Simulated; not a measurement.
# The gap of ZrSe2 (P-3m1): a ladder of methods and an error budget, part 2 of 2

Wanted: the gap of ZrSe2 (P-3m1) by functionals, hybrids and G0W0, carried to the basis limit, with what remains uncertain.

Density functionals, hybrids, G0W0, plane waves, PAW. Known limits of the many-body steps: not at the basis limit; no spin-orbit coupling; coarse k mesh.

So far. Step 12 (G0W0@HSE06, 6×6×4 mesh, 225 empty bands, screening to …): Against the run with 6×6×4 mesh, 225 empty bands, screening to 120 eV, PAW set soft_1 files on PBE, the gap moves by +0.19 eV, while the start moved by +0.65 eV. Step 13 (G0W0@PBE, 6×6×4 mesh, 225 empty bands, screening to 120 …): Against the run with 6×6×4 mesh, 225 empty bands, screening to 120 eV, PAW set soft_1 files, the gap moves by −0.06 eV.

In doubt: masses and optical values from hybrid runs of this build are listed as unsure (steps 12, 15), which bears on the screening that GW takes from such a start.

## Step 14: G0W0@PBE, 6×6×4 mesh, 225 empty bands, screening to 120 eV, hard PAW files

Other atomic data (hard PAW) test the pseudisation: the cutoff goes from 420 to 580 eV, with the same valence electrons.

This step: G0W0 on PBE, plane waves, PAW.

input.yaml reads:

```yaml
crystal:
  lattice:
    - [3.766, 0.0, 0.0]
    - [-1.883, 3.261452, 0.0]
    - [0.0, 0.0, 6.15]
  atoms:
    - { symbol: Zr, position: [0.0, 0.0, 0.0] }
    - { symbol: Se, position: [0.6666666667, 0.3333333333, 0.7419461872] }
    - { symbol: Se, position: [0.3333333333, 0.6666666667, 0.2580538128] }
kpoints:
  mp_grid: { grid: [6, 6, 4] }
hamiltonian:
  xc: pbe
  pseudopotentials: { kind: paw, source: dft }
scf:
  occupations: { method: fixed }
gw:
  n_empty_bands: 225
  ecut_chi: 120
  qp_bands: [v2, c2]
  qp_kpoints: band_edges
  screening: { model: contour_deformation }
```

Command:

```bash
dft run input.yaml --threads 3 --pin off --max-ram 92160MiB --backend cuda --events-out ev --progress --plain --runs-dir out --devices 1 --max-vram 13GiB
```

The job ended after 58 s (1 × NVIDIA H100 80GB HBM3 (shared by 6 runs) with 3 threads of AMD EPYC 7R13 (Zen 3), shared host; peak memory 1.5 GiB; 92 s of CPU time).

Numbers from this step:

```yaml
bands_summed: 247
rpa_eps_infinity_on_this_mesh_eigenvalues: 8.172, 23.30, 23.30
plane_waves_in_the_screening_matrix: 233
g0w0_gap_on_the_mesh: 0.8891 eV
k_of_the_valence_top: 0, 0, 0
k_of_the_conduction_bottom: 0, -0.5, -0.5
starting_gap_on_the_mesh: 0.1996 eV
least_direct_g0w0_gap_on_the_computed_points: 1.846 eV
```

Against the run with 6×6×4 mesh, 225 empty bands, screening to 120 eV, PAW set soft_1 files, the gap moves by +0.0003 eV.

## Step 15: G0W0@PBE0, 6×6×4 mesh, 225 empty bands, screening to 120 eV, PAW set soft_1 files

This step: G0W0 on PBE0, plane waves, PAW; PAW set soft_1.

Edit input.yaml of step 14 so:

```diff
@@ -12,4 +12,4 @@
 hamiltonian:
-  xc: pbe
-  pseudopotentials: { kind: paw, source: dft }
+  xc: pbe0
+  pseudopotentials: { kind: paw, paw: { folder: soft_1 } }
 scf:
```

The job ended after 56 s (1 × NVIDIA H100 80GB HBM3 (shared by 6 runs) with 3 threads; peak memory 1.9 GiB; 66 s of CPU time).

This step gave:

- bands summed: 247
- RPA ε∞ on this mesh (eigenvalues): 5.121, 9.752, 9.752
- plane waves in the screening matrix: 233
- G0W0 gap on the mesh: 1.257 eV
- k of the valence top: 0, 0, 0
- k of the conduction bottom: 0, -0.5, -0.5
- starting gap on the mesh: 1.484 eV
- least direct G0W0 gap on the computed points: 2.234 eV

Against the run with 6×6×4 mesh, 225 empty bands, screening to 120 eV, PAW set soft_1 files on HSE06, the gap moves by +0.18 eV, while the start moved by +0.64 eV.

## Step 16: The ladder

Times are wall times on 1 × NVIDIA H100 80GB HBM3 (shared by 6 runs) with 3 threads of AMD EPYC 7R13 (Zen 3), shared host, good to a factor of about two. G0W0 rows are gaps on the mesh, lowered by the amount that the mesh misses the start's edges, a rough step that assumes the same correction there.

```csv
level,gap (eV),least direct gap (eV),time
PBE,0.21,1.04,8.3 s
LDA,0.13,0.97,7.9 s
PBE+SOC,0.07,0.89,16 s
HSE06,0.85,1.78,18 s
PBE0,1.51,2.44,23 s
G0W0@PBE (79 empty bands),0.74,-,22 s
G0W0@PBE (225 empty bands),0.89,-,36 s
G0W0@PBE (485 empty bands),0.95,-,65 s
"G0W0@PBE (225 empty bands, 6×6×2)",0.88,-,22 s
G0W0@HSE06 (225 empty bands),1.07,-,97 s
"G0W0@PBE (225 empty bands, plasmon pole)",0.83,-,95 s
"G0W0@PBE (225 empty bands, hard PAW)",0.89,-,58 s
G0W0@PBE0 (225 empty bands),1.26,-,56 s
```

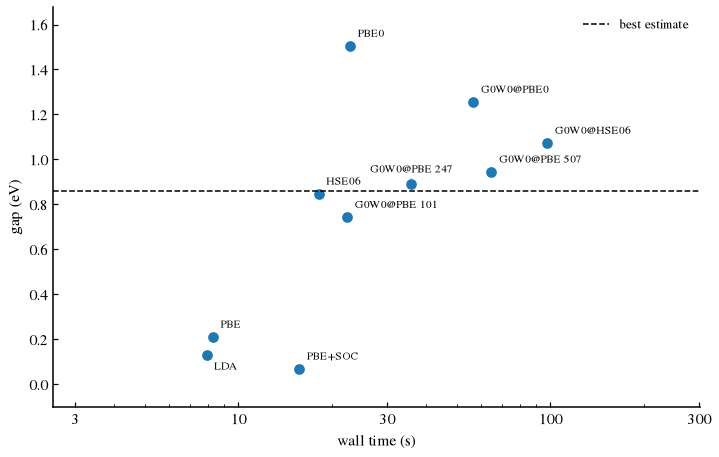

Result against wall time.

## Step 17: Adding up the best estimate

```csv
term,eV,running total (eV)
"G0W0 on the mesh, top rung",0.946,0.946
"to the limit, by a line in one over the bands through the two top rungs",+0.054,1.000
"spin-orbit change, from PBE",−0.142,0.858
```

Changes that are not added in, each against a run with equal bands and cutoff:

```csv
change,eV
the coarser 6×6×2 mesh (change of the correction alone),−0.003
start HSE06,+0.19
plasmon pole in place of full frequency,−0.06
hard PAW files,+0.0003
start PBE0,+0.37
```

## Step 18: Outcome

```yaml
pbe_gap: 0.21 eV, indirect
hse06: 0.85 eV
pbe0: 1.51 eV
g0w0_top_rung_on_the_mesh: 0.95 eV
best_estimate_g0w0_pbe_with_spin_orbit_change: 0.86 eV
gw_settings_of_the_top_rung: 6×6×4 mesh, 485 empty bands, screening to 200 eV, PAW set soft_1 files
known_limits: one-shot GW, static lattice; coarse k mesh
```

The best estimate for G0W0@PBE is 0.86 eV, indirect by PBE+SOC, against 0.07 eV at the start (both with spin-orbit coupling). The pair of rungs below gives a limit −0.01 eV away. Of the changes left open the largest, +0.37 eV, comes from starting at PBE0. Among the functionals HSE06 comes nearest: −0.15 eV from the estimate without its spin-orbit term (1.00 eV). That ranking leans on the start chosen for G0W0. The RPA ε∞ on the GW mesh averages 18.3 against 13.7 from perturbation theory, which takes a denser mesh of its own: the GW mesh overstates the screening, which tends to leave the correction low. All runs took 11 min, 69 % of it in G0W0. Against experiment, by the best estimate: the gap of 0.86 eV lies −0.34 eV from the measured 1.2 eV (indirect, quoted 2022). The calculation has static nuclei and no excitons; a measured gap holds zero-point and thermal motion, which mostly lowers it. Against the values above the computed gap that would widen the miss. An edge that is forbidden or weak in absorption could explain it, and so could too strong a screening: the start's gap is only 0.20 eV, the mesh is coarse, and one shot does not repair that. Since the estimate itself misses experiment by 0.34 eV, nearness to it is no verdict on a functional. The 6×6×4 mesh is coarse for this cell (its supercell is 23 Å along the shortest edge). The RPA ε∞ on it, from the PBE start, is 8.18 and 23.29; such meshes misread the long-range screening, most where the gap is narrow.

[Paths, hosts, dates, memory and timing lines, banners, echoed tables and standing remarks are left out of the program output.]

[Logs are printed without paths, hosts, clocks, repeated set-up lines and the standing remarks that a program may print on its own settings, such as how far it seeks lower states.]

[Runs of the session that timed out or met a known fault of the program may be left out.]

[Cells called generated may have been cut or substituted from an entry of the Crystallography Open Database or the Materials Project.]

[Hosts, paths, dates, database ids (printed as entryN), source tags and the programs' standing remarks are cut or masked in the printed files.]
